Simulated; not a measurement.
# H_F in BaF₂: formation energy and charge states

H on an F site (H_F) in BaF₂ (Fm3̄m), in a supercell of 54 atoms. The total energies were computed with PBEsol. Formation energies are given with chemical potentials of the pure elements. For F that is the F-rich limit. Other conditions shift all charge states alike, by an amount that depends on the compounds of H too. The solid line is the lowest formation energy, dotted lines continue each charge state, and the slope is the charge.

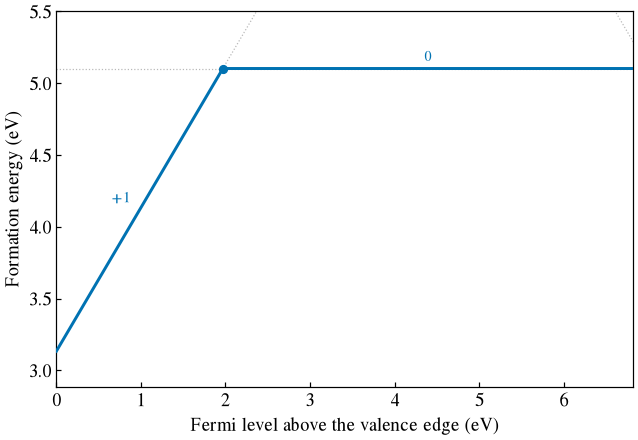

## Read from the plot

1. Which charge state is the lowest with the Fermi level 4.1 eV above the valence edge, and what does the defect cost there?
2. Where is the level ε(+1/0)?
3. Does it act as a donor or an acceptor when the Fermi level is in the middle of the gap?

## Answers

1. 0, at 5.10 eV.
2. 1.97 eV above the valence edge, which is 4.86 eV below the conduction edge.
3. Neither: it is neutral there.

Charge states from +1 to −1 were run. Charged states carry corrections for the periodic images and the potential's zero, of up to 0.28 eV. PBEsol gives a gap of 6.82 eV, probably less than the measured one, and it can misplace deep levels by an eV or more. The chemical potential of H is that of the pure element; where a compound with the host's elements holds it more firmly, the true limit is lower, which raises all these energies alike and leaves the levels alone.

Wall times in the study that this comes from, which may hold more runs than are used here, all on 4 threads of Arm Neoverse V2, shared host:

| run | level | formula | atoms | charge | k-mesh | cutoff | runs | wall time |
| --- | --- | --- | --- | --- | --- | --- | --- | --- |
| relaxation of atoms | PBEsol, spin-polarised | Ba18HF35 | 54 | -1 | 1×1×1 | 420 eV | 1 | 3.2 min |
| relaxation of atoms | PBEsol | Ba18HF35 | 54 | 0 | 1×1×1 | 420 eV | 1 | 52 s |
| relaxation of atoms | PBEsol, spin-polarised | Ba18HF35 | 54 | +1 | 1×1×1 | 420 eV | 1 | 2.7 min |
| relaxation of atoms and bands | PBEsol | BaF2 | 3 | 0 | 2×3×3 | 420 eV | 1 | 3.2 s |
| SCF and fields at the nuclei, from a saved state | PBEsol, spin-polarised | Ba18HF35 | 54 | -1 | 2×2×2 | 420 eV | 1 | 3.7 min |
| SCF, from a saved state | PBEsol | Ba18HF35 | 54 | 0 | 2×2×2 | 420 eV | 3 | 84 to 93 s each |
| SCF and fields at the nuclei, from a saved state | PBEsol, spin-polarised | Ba18HF35 | 54 | +1 | 2×2×2 | 420 eV | 1 | 2.8 min |
| SCF and bands | PBEsol | BaF2 | 3 | 0 | 4×6×6 | 420 eV | 1 | 3.5 s |
| place-levels (post-processing) | PBEsol | Ba18HF35 | 54 | 0 | – | – | 1 | 0.34 s |

Each time is that of one step. Some steps read the files of earlier runs, which need not all be listed here.
